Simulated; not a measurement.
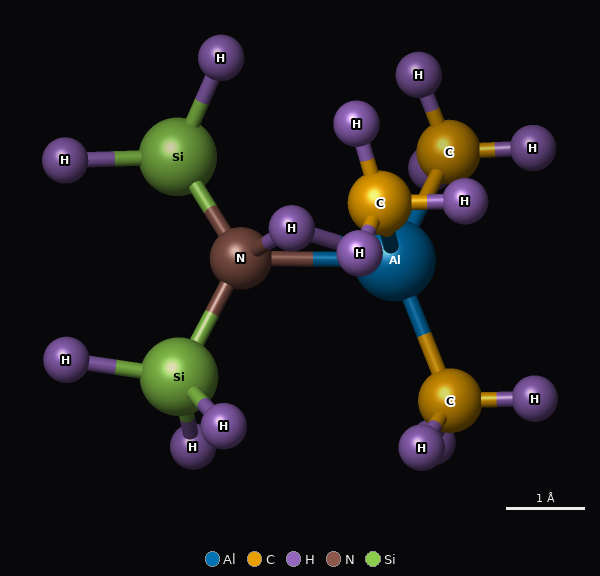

**Figure 1.** The input geometry (ball-and-stick view, seen at a tilt). Sticks mark near contacts. Bond lengths as drawn: Al–C 1.96 to 2.14 Å, Al–H 1.79 Å, Al–N 1.99 Å, C–H 1.09 to 1.10 Å, H–N 1.29 Å, H–Si 1.49 Å and N–Si 1.75 Å.

# C3H16AlNSi2: molecular dynamics

- system: C3H16AlNSi2
- method: RKS PBE0-D4/def2-SVP

**Input**
```yaml
crystal:
  periodic: [false, false, false]
  atoms:
    - {symbol: Al, position_ang: [-0.351497, -0.830000, 0.111900]}
    - {symbol: C, position_ang: [1.636397, -1.014379, 0.876708]}
    - {symbol: C, position_ang: [-0.532099, -1.846683, -1.549682]}
    - {symbol: C, position_ang: [-1.646712, -0.955746, 1.572570]}
    - {symbol: H, position_ang: [1.077645, 0.227606, 0.319715]}
    - {symbol: N, position_ang: [0.238065, 1.041710, -0.213010]}
    - {symbol: Si, position_ang: [0.661834, 1.467859, -1.852940]}
    - {symbol: Si, position_ang: [-0.323095, 2.258422, 0.907331]}
    - {symbol: H, position_ang: [2.519199, -1.057932, 0.234275]}
    - {symbol: H, position_ang: [1.919944, -0.620096, 1.855427]}
    - {symbol: H, position_ang: [1.355638, -2.064912, 1.054450]}
    - {symbol: H, position_ang: [0.354013, -1.802331, -2.189124]}
    - {symbol: H, position_ang: [-1.382338, -1.498597, -2.145867]}
    - {symbol: H, position_ang: [-0.717249, -2.903742, -1.328904]}
    - {symbol: H, position_ang: [-2.608432, -0.508812, 1.298943]}
    - {symbol: H, position_ang: [-1.847206, -2.005766, 1.812490]}
    - {symbol: H, position_ang: [-1.313968, -0.472758, 2.495588]}
    - {symbol: H, position_ang: [1.685023, 0.505768, -2.336698]}
    - {symbol: H, position_ang: [-0.521221, 1.412201, -2.750459]}
    - {symbol: H, position_ang: [1.224809, 2.843487, -1.891191]}
    - {symbol: H, position_ang: [0.338307, 3.558553, 0.619303]}
    - {symbol: H, position_ang: [-1.794904, 2.442164, 0.815386]}
    - {symbol: H, position_ang: [0.027848, 1.824086, 2.283788]}
basis:
  gaussian: {orbitals: def2-SVP}
hamiltonian: {xc: pbe0, dispersion: d4}
md: {n_steps: 30, timestep: 0.5, temperature: 200, ensemble: nvt_nose_hoover, seed: 970, initial_velocities: maxwell_boltzmann}
```

Command:
```bash
dft run in.yaml --threads 4 --pin off --events-out ev --progress --plain --max-ram 63488MiB --backend cuda --devices 0, --max-vram 37GiB
```

**The program's output**
```
Functional definition: PBE0
  name "PBE0"
  cite "Adamo & Barone, J. Chem. Phys. 110, 6158 (1999) doi:10.1063/1.478522"
  cite "Perdew, Burke & Ernzerhof, Phys. Rev. Lett. 77, 3865 (1996) doi:10.1103/PhysRevLett.77.3865"
  parent pbe
  parameter a = 0.25
  parameter kappa = 0.804
  parameter beta = 0.06672455060314922
  exchange = (1 - a)*pbe_x(kappa = kappa, mu = beta*pi^2/3) + a*exact_x
  correlation = pbe_c(beta = beta)
2045 factors; integrals over basis functions are off by at most 5.1e-4 eV
mean field evaluation 1: about -27173.8455 eV, gradient 8.1e1 eV
mean field evaluation 2: about -27165.6976 eV, gradient 9.6e1 eV
mean field evaluation 4: about -27188.8154 eV, gradient 4.9e0 eV
mean field evaluation 8: about -27188.8875 eV, gradient 6.9e-2 eV
mean field -27188.88751772 eV, -999.1731869862 hartree, gradient 1.8e-5 eV, S^2 0.000000; 0 other end points of the search recorded, 0 dependent functions left out
the calculation of the forces begins
reference -27188.88755573 eV, -999.1731883833 hartree; 41, 41 occupied and 149, 149 virtual orbitals, 2045 factors
md step     0: t =     0.00 fs  T =   200.0 K  F+E_penalty+E_count = -27189.46178754 eV  E_kin = 0.542892 eV  conserved = -27188.91889554 eV  (25 SCF iters)
these checks for a lower state are left out or cut short: starts, cluster_reference, orbital_swaps, neighbouring_geometries, increment
2045 factors; integrals over basis functions are off by at most 5.2e-4 eV
mean field evaluation 16: about -27188.8474 eV, gradient 1.2e0 eV
mean field -27188.86706704 eV, -999.1724354378 hartree, gradient 4.9e-5 eV, S^2 0.000000; 0 other end points of the search recorded, 0 dependent functions left out
the calculation of the forces begins
reference -27188.86710501 eV, -999.1724368331 hartree; 41, 41 occupied and 149, 149 virtual orbitals, 2045 factors
md step     1: t =     0.50 fs  T =   192.6 K  F+E_penalty+E_count = -27189.44152609 eV  E_kin = 0.522940 eV  conserved = -27188.91858585 eV  (25 SCF iters)
[... from here on the SCF iterations and repeated set-up lines of each step are left out, up to the last step ...]
md step     2: t =     1.00 fs  T =   177.7 K  F+E_penalty+E_count = -27189.40009497 eV  E_kin = 0.482241 eV  conserved = -27188.91785491 eV  (25 SCF iters)
md step     3: t =     1.50 fs  T =   159.2 K  F+E_penalty+E_count = -27189.34920930 eV  E_kin = 0.432262 eV  conserved = -27188.91695249 eV  (24 SCF iters)
md step     4: t =     2.00 fs  T =   142.5 K  F+E_penalty+E_count = -27189.30296735 eV  E_kin = 0.386699 eV  conserved = -27188.91628034 eV  (25 SCF iters)
md step     5: t =     2.50 fs  T =   131.0 K  F+E_penalty+E_count = -27189.27178453 eV  E_kin = 0.355658 eV  conserved = -27188.91615041 eV  (25 SCF iters)
md step     6: t =     3.00 fs  T =   125.7 K  F+E_penalty+E_count = -27189.25776543 eV  E_kin = 0.341251 eV  conserved = -27188.91655545 eV  (25 SCF iters)
md step     7: t =     3.50 fs  T =   124.4 K  F+E_penalty+E_count = -27189.25479000 eV  E_kin = 0.337674 eV  conserved = -27188.91718062 eV  (26 SCF iters)
md step     8: t =     4.00 fs  T =   123.6 K  F+E_penalty+E_count = -27189.25313452 eV  E_kin = 0.335576 eV  conserved = -27188.91765219 eV  (26 SCF iters)
md step     9: t =     4.50 fs  T =   120.6 K  F+E_penalty+E_count = -27189.24512134 eV  E_kin = 0.327483 eV  conserved = -27188.91776730 eV  (26 SCF iters)
md step    10: t =     5.00 fs  T =   114.6 K  F+E_penalty+E_count = -27189.22838788 eV  E_kin = 0.311016 eV  conserved = -27188.91754036 eV  (26 SCF iters)
md step    11: t =     5.50 fs  T =   106.5 K  F+E_penalty+E_count = -27189.20589963 eV  E_kin = 0.288995 eV  conserved = -27188.91711784 eV  (25 SCF iters)
md step    12: t =     6.00 fs  T =    98.5 K  F+E_penalty+E_count = -27189.18387253 eV  E_kin = 0.267463 eV  conserved = -27188.91666971 eV  (25 SCF iters)
md step    13: t =     6.50 fs  T =    93.3 K  F+E_penalty+E_count = -27189.16918223 eV  E_kin = 0.253162 eV  conserved = -27188.91633141 eV  (25 SCF iters)
md step    14: t =     7.00 fs  T =    92.6 K  F+E_penalty+E_count = -27189.16722121 eV  E_kin = 0.251404 eV  conserved = -27188.91618489 eV  (25 SCF iters)
md step    15: t =     7.50 fs  T =    97.5 K  F+E_penalty+E_count = -27189.18053627 eV  E_kin = 0.264700 eV  conserved = -27188.91626792 eV  (25 SCF iters)
md step    16: t =     8.00 fs  T =   107.6 K  F+E_penalty+E_count = -27189.20821684 eV  E_kin = 0.292153 eV  conserved = -27188.91657284 eV  (26 SCF iters)
md step    17: t =     8.50 fs  T =   121.4 K  F+E_penalty+E_count = -27189.24600186 eV  E_kin = 0.329556 eV  conserved = -27188.91704779 eV  (25 SCF iters)
md step    18: t =     9.00 fs  T =   136.4 K  F+E_penalty+E_count = -27189.28712106 eV  E_kin = 0.370247 eV  conserved = -27188.91758685 eV  (25 SCF iters)
md step    19: t =     9.50 fs  T =   149.8 K  F+E_penalty+E_count = -27189.32395000 eV  E_kin = 0.406753 eV  conserved = -27188.91803989 eV  (26 SCF iters)
md step    20: t =    10.00 fs  T =   159.5 K  F+E_penalty+E_count = -27189.35031323 eV  E_kin = 0.433049 eV  conserved = -27188.91825241 eV  (25 SCF iters)
md step    21: t =    10.50 fs  T =   164.6 K  F+E_penalty+E_count = -27189.36377327 eV  E_kin = 0.446776 eV  conserved = -27188.91814244 eV  (25 SCF iters)
md step    22: t =    11.00 fs  T =   165.9 K  F+E_penalty+E_count = -27189.36677725 eV  E_kin = 0.450325 eV  conserved = -27188.91776232 eV  (26 SCF iters)
md step    23: t =    11.50 fs  T =   165.8 K  F+E_penalty+E_count = -27189.36581199 eV  E_kin = 0.450014 eV  conserved = -27188.91727636 eV  (25 SCF iters)
md step    24: t =    12.00 fs  T =   167.1 K  F+E_penalty+E_count = -27189.36887682 eV  E_kin = 0.453655 eV  conserved = -27188.91687436 eV  (25 SCF iters)
md step    25: t =    12.50 fs  T =   172.3 K  F+E_penalty+E_count = -27189.38249337 eV  E_kin = 0.467613 eV  conserved = -27188.91671360 eV  (25 SCF iters)
md step    26: t =    13.00 fs  T =   182.1 K  F+E_penalty+E_count = -27189.40919019 eV  E_kin = 0.494320 eV  conserved = -27188.91689479 eV  (25 SCF iters)
md step    27: t =    13.50 fs  T =   195.5 K  F+E_penalty+E_count = -27189.44596667 eV  E_kin = 0.530794 eV  conserved = -27188.91740435 eV  (25 SCF iters)
md step    28: t =    14.00 fs  T =   209.6 K  F+E_penalty+E_count = -27189.48464143 eV  E_kin = 0.569045 eV  conserved = -27188.91805140 eV  (25 SCF iters)
md step    29: t =    14.50 fs  T =   220.7 K  F+E_penalty+E_count = -27189.51484126 eV  E_kin = 0.598992 eV  conserved = -27188.91853953 eV  (25 SCF iters)
these checks for a lower state are left out or cut short: starts, cluster_reference, orbital_swaps, neighbouring_geometries, increment
2045 factors; integrals over basis functions are off by at most 5.2e-4 eV
mean field -27188.95246783 eV, -999.1755738590 hartree, gradient 7.3e-5 eV, S^2 0.000000; 0 other end points of the search recorded, 0 dependent functions left out
the calculation of the forces begins
reference -27188.95250448 eV, -999.1755752056 hartree; 41, 41 occupied and 149, 149 virtual orbitals, 2045 factors
2045 factors; integrals over basis functions are off by at most 5.2e-4 eV
mean field evaluation 192: about -27188.9525 eV, gradient 2.8e-2 eV
mean field -27188.95246783 eV, -999.1755738590 hartree, gradient 7.3e-5 eV, S^2 0.000000; 1 other end points of the search recorded, 0 dependent functions left out
the calculation of the forces begins
reference -27188.95250448 eV, -999.1755752056 hartree; 41, 41 occupied and 149, 149 virtual orbitals, 2045 factors
md step    30: t =    15.00 fs  T =   225.8 K  F+E_penalty+E_count = -27189.52852209 eV  E_kin = 0.612809 eV  conserved = -27188.91864500 eV  (26 SCF iters)
```

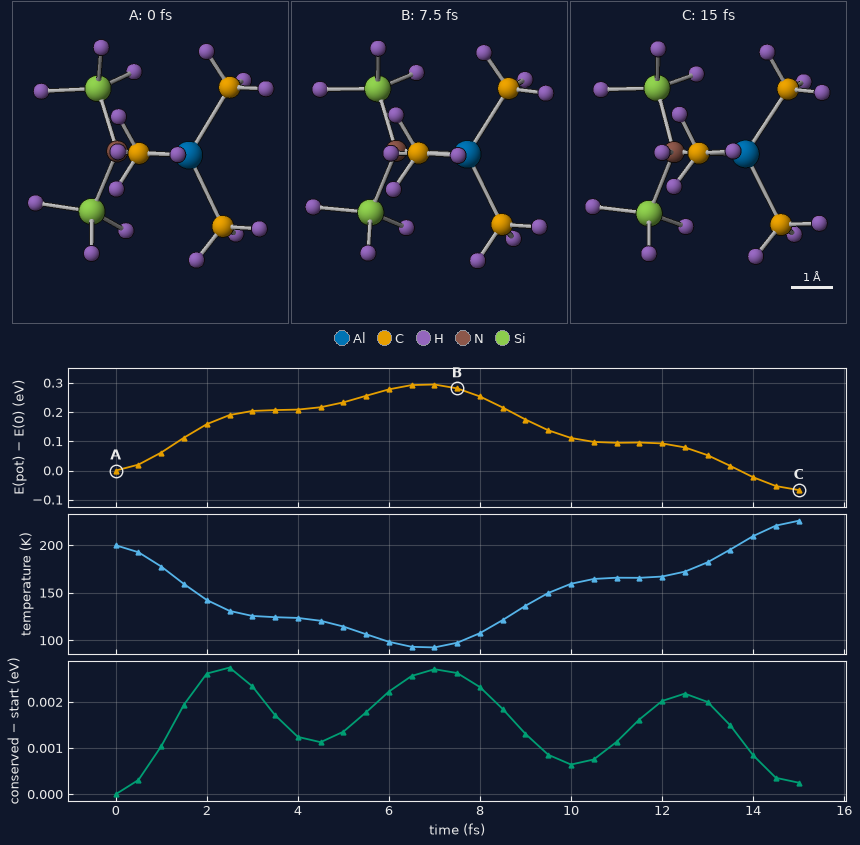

**Figure 2.** Frames of the molecular dynamics (ball-and-stick, seen at a tilt) above the curves, on which the letters mark them. The trajectory kept here has 31 frames over 15 fs. The temperature starts at 200 K, ranges from 93 to 226 K and averages 165 K over the second half. The potential energy ends 0.067 eV below its first value. The conserved quantity stays within 0.0027 eV. After an unweighted best fit of the last frame on the first, the root-mean-square displacement is 0.13 Å, and H5 has moved furthest (0.39 Å).

```
Total energy: -27189.52855873 eV, -999.1967448091 hartree
Atom 0 at    -0.325339    -0.809192     0.084358 Å, force     1.096533    -0.779423     1.486740 eV/Å
Atom 1 at     1.621009    -1.064637     0.874527 Å, force    -0.795868    -1.222979    -0.888576 eV/Å
Atom 2 at    -0.569507    -1.836393    -1.519754 Å, force     0.736186    -0.773699    -0.551440 eV/Å
Atom 3 at    -1.643353    -0.958990     1.524376 Å, force    -0.084542    -0.518895     0.059018 eV/Å
Atom 4 at     1.159821     0.610158     0.276555 Å, force    -1.033642     0.434245    -0.525652 eV/Å
Atom 5 at     0.272913     1.049129    -0.183085 Å, force     0.885019     0.830410     0.561614 eV/Å
Atom 6 at     0.659048     1.428621    -1.859633 Å, force     0.276936     0.231084    -0.484275 eV/Å
Atom 7 at    -0.350706     2.299912     0.938542 Å, force    -0.049797    -0.150954    -0.126804 eV/Å
Atom 8 at     2.436088    -1.073984     0.139147 Å, force     0.316038     0.399834    -0.170800 eV/Å
Atom 9 at     1.974015    -0.653423     1.811517 Å, force     0.177534     0.400906     0.575158 eV/Å
Atom 10 at     1.546891    -2.149135     1.049248 Å, force    -0.071567    -0.311012     0.348096 eV/Å
Atom 11 at     0.349113    -1.899059    -2.148139 Å, force    -0.406902     0.374416    -0.053335 eV/Å
Atom 12 at    -1.435610    -1.533651    -2.121517 Å, force    -0.061905    -0.223524    -0.228890 eV/Å
Atom 13 at    -0.666632    -2.905805    -1.207176 Å, force    -0.410631     0.454163    -0.010606 eV/Å
Atom 14 at    -2.627299    -0.508906     1.301247 Å, force     0.116494     0.214543     0.381272 eV/Å
Atom 15 at    -1.861245    -2.046338     1.667452 Å, force     0.162853     0.351539    -0.106578 eV/Å
Atom 16 at    -1.186543    -0.626489     2.480814 Å, force    -0.503988     0.175271    -0.182804 eV/Å
Atom 17 at     1.725825     0.497170    -2.283260 Å, force     0.068804    -0.166285    -0.102248 eV/Å
Atom 18 at    -0.561803     1.290900    -2.675588 Å, force    -0.194764     0.015933    -0.165174 eV/Å
Atom 19 at     1.194941     2.813007    -1.941591 Å, force    -0.030071     0.160386    -0.035485 eV/Å
Atom 20 at     0.295833     3.612810     0.687882 Å, force     0.075735     0.105442    -0.127877 eV/Å
Atom 21 at    -1.808281     2.403615     0.705968 Å, force    -0.162931     0.052951     0.095696 eV/Å
Atom 22 at     0.033562     1.840164     2.286511 Å, force    -0.105524    -0.054353     0.252951 eV/Å
Dipole moment:     0.081157     0.631106    -0.165476 e Å
```

**Trajectory as extended XYZ (Å, eV, eV/Å), 4 of the 31 frames kept, from step=0 to step=30**
```
23
Properties=species:S:1:pos:R:3:forces:R:3 step=0 time_fs=0.0 energy=-27189.46179 temperature=200.0
Al   -0.3515   -0.8300    0.1119   -0.0860  -0.1677   0.0168
C     1.6364   -1.0144    0.8767   -0.2351   0.1432  -0.1244
C    -0.5321   -1.8467   -1.5497    0.0371   0.1405   0.1982
C    -1.6467   -0.9557    1.5726    0.1702   0.0340  -0.1744
H     1.0776    0.2276    0.3197    0.0915   0.0147   0.0281
N     0.2381    1.0417   -0.2130    0.0854  -0.2947   0.1151
Si    0.6618    1.4679   -1.8529    0.0702   0.0517  -0.3333
Si   -0.3231    2.2584    0.9073   -0.1330   0.2142   0.2347
H     2.5192   -1.0579    0.2343    0.2343  -0.0112  -0.1659
H     1.9199   -0.6201    1.8554    0.0793   0.1032   0.2560
H     1.3556   -2.0649    1.0545   -0.0641  -0.2186   0.0355
H     0.3540   -1.8023   -2.1891    0.2280   0.0066  -0.1714
H    -1.3823   -1.4986   -2.1459   -0.2195   0.0886  -0.1465
H    -0.7172   -2.9037   -1.3289   -0.0464  -0.2622   0.0565
H    -2.6084   -0.5088    1.2989   -0.2446   0.1107  -0.0752
H    -1.8472   -2.0058    1.8125   -0.0489  -0.2619   0.0583
H    -1.3140   -0.4728    2.4956    0.0810   0.1237   0.2447
H     1.6850    0.5058   -2.3367    0.1036  -0.0844  -0.0534
H    -0.5212    1.4122   -2.7505   -0.1127   0.0038  -0.1004
H     1.2248    2.8435   -1.8912    0.0586   0.1337  -0.0106
H     0.3383    3.5586    0.6193    0.0629   0.1303  -0.0212
H    -1.7949    2.4422    0.8154   -0.1471   0.0322  -0.0031
H     0.0278    1.8241    2.2838    0.0352  -0.0305   0.1359
23
Properties=species:S:1:pos:R:3:forces:R:3 step=10 time_fs=5.0 energy=-27189.22839 temperature=114.6
Al   -0.3483   -0.8198    0.0953    0.5106  -0.0998   0.6059
C     1.6359   -1.0252    0.8731    0.0660   0.1887   0.4411
C    -0.5359   -1.8449   -1.5269   -0.5517  -0.0132  -0.7542
C    -1.6310   -0.9650    1.5408   -0.9932   0.4374   1.1037
H     1.1173    0.3564    0.3346   -0.7530   0.0884  -0.4198
N     0.2551    1.0247   -0.2151    0.2371   0.6473   1.1065
Si    0.6551    1.4530   -1.8471    1.0922   0.4521  -0.8572
Si   -0.3325    2.2719    0.9174   -0.1998   0.2877  -0.1524
H     2.5105   -0.9933    0.1965   -0.1456  -0.4406   0.0393
H     1.9880   -0.6603    1.8651   -0.2807   0.0022  -0.3052
H     1.3296   -2.0716    1.0796    0.3809  -0.1173  -0.1951
H     0.3452   -1.7293   -2.1939   -0.1308  -0.6152   0.2740
H    -1.3948   -1.5463   -2.1656    0.0765   0.1887   0.2537
H    -0.7989   -2.8937   -1.2574    0.6347   0.1750  -0.2472
H    -2.6164   -0.4586    1.4010    0.1873  -0.4044  -0.5292
H    -1.8607   -2.0284    1.7837    0.0648   0.3196  -0.1178
H    -1.3681   -0.4809    2.5099    0.4938  -0.3532  -0.2428
H     1.7373    0.5095   -2.3093   -0.2755   0.0919   0.0108
H    -0.5342    1.3570   -2.7189   -0.1787   0.0442  -0.1775
H     1.2688    2.8483   -1.9145   -0.3564  -0.4050   0.0389
H     0.3367    3.6091    0.6848   -0.1576  -0.3229  -0.1336
H    -1.8322    2.4347    0.7497    0.4563  -0.0499   0.1645
H     0.0791    1.8474    2.2812   -0.1773  -0.1015   0.0936
23
Properties=species:S:1:pos:R:3:forces:R:3 step=20 time_fs=10.0 energy=-27189.35031 temperature=159.5
Al   -0.3407   -0.8113    0.0842    0.8697  -0.8165   1.3147
C     1.6331   -1.0363    0.8725   -0.3573  -0.8578   0.5322
C    -0.5493   -1.8419   -1.5165   -0.5258   0.3411  -0.6904
C    -1.6314   -0.9659    1.5271   -0.5839   0.5343   0.4713
H     1.0325    0.5063    0.2716    1.3712  -0.3337   0.5111
N     0.2739    1.0197   -0.2009   -1.5970   2.3596  -0.0011
Si    0.6560    1.4411   -1.8486    0.1221  -0.1852  -1.2290
Si   -0.3430    2.2872    0.9270    0.4314  -0.3820   0.3397
H     2.4837   -1.0186    0.1601   -0.1489  -0.1460   0.1234
H     2.0114   -0.6715    1.8706   -0.4327  -0.0403  -0.7053
H     1.3867   -2.1099    1.0669    0.5031   0.0914  -0.0466
H     0.3314   -1.7820   -2.1597    0.2884  -0.2967  -0.1868
H    -1.4083   -1.5484   -2.1449   -0.0299   0.0768   0.0394
H    -0.7559   -2.8757   -1.2292    0.1961  -0.4022   0.0238
H    -2.6092   -0.4795    1.3866   -0.1667  -0.0174  -0.3409
H    -1.8652   -2.0145    1.7343    0.0010  -0.3854  -0.0515
H    -1.3127   -0.5504    2.4933    0.3767   0.0115   0.1175
H     1.7380    0.5237   -2.2840   -0.0429  -0.1997  -0.1149
H    -0.5755    1.3132   -2.7172    0.3347   0.1049   0.2544
H     1.2436    2.7892   -1.9300   -0.0689   0.4655   0.0201
H     0.3086    3.6034    0.7170    0.0908   0.1056  -0.2846
H    -1.7929    2.4184    0.7173   -0.3240   0.0080   0.0749
H     0.0892    1.8493    2.2955   -0.3073  -0.0356  -0.1714
23
Properties=species:S:1:pos:R:3:forces:R:3 step=30 time_fs=15.0 energy=-27189.52852 temperature=225.8
Al   -0.3253   -0.8092    0.0844    1.0965  -0.7794   1.4867
C     1.6210   -1.0646    0.8745   -0.7959  -1.2230  -0.8886
C    -0.5695   -1.8364   -1.5198    0.7362  -0.7737  -0.5514
C    -1.6434   -0.9590    1.5244   -0.0845  -0.5189   0.0590
H     1.1598    0.6102    0.2766   -1.0336   0.4342  -0.5257
N     0.2729    1.0491   -0.1831    0.8850   0.8304   0.5616
Si    0.6590    1.4286   -1.8596    0.2769   0.2311  -0.4843
Si   -0.3507    2.2999    0.9385   -0.0498  -0.1510  -0.1268
H     2.4361   -1.0740    0.1391    0.3160   0.3998  -0.1708
H     1.9740   -0.6534    1.8115    0.1775   0.4009   0.5752
H     1.5469   -2.1491    1.0492   -0.0716  -0.3110   0.3481
H     0.3491   -1.8991   -2.1481   -0.4069   0.3744  -0.0533
H    -1.4356   -1.5337   -2.1215   -0.0619  -0.2235  -0.2289
H    -0.6666   -2.9058   -1.2072   -0.4106   0.4542  -0.0106
H    -2.6273   -0.5089    1.3012    0.1165   0.2145   0.3813
H    -1.8612   -2.0463    1.6675    0.1629   0.3515  -0.1066
H    -1.1865   -0.6265    2.4808   -0.5040   0.1753  -0.1828
H     1.7258    0.4972   -2.2833    0.0688  -0.1663  -0.1022
H    -0.5618    1.2909   -2.6756   -0.1948   0.0159  -0.1652
H     1.1949    2.8130   -1.9416   -0.0301   0.1604  -0.0355
H     0.2958    3.6128    0.6879    0.0757   0.1054  -0.1279
H    -1.8083    2.4036    0.7060   -0.1629   0.0530   0.0957
H     0.0336    1.8402    2.2865   -0.1055  -0.0544   0.2530
```

**Key numbers**

- outcome: finished
- mean temperature over the second half: 165 K
- trajectory: 30 steps, 15 fs
- ensemble: nvt_nose_hoover
- temperature in the input: 200 K
- time step: 0.5 fs
- potential energy (last step): −27189.5286 eV
- mean-field energy (last step): −27188.9525 eV
- dispersion energy (last step): −0.5761 eV
- SCF solution under orbital rotations (last step): stable
- largest force (length of the vector) (last step): 2.005 eV/Å
- dipole moment (last step): 3.16 D
- hardware: 4 CPU threads and a GPU, shared host
- wall time: 38 s (CPU time 62 s)
- peak memory: 1.3 GiB

**Remarks**

So short a trajectory is not equilibrated.

Hardware used: one NVIDIA H100 GPU, with 4 threads of AMD EPYC 7R13. The machine and GPU were shared with other jobs. The program was a development build.
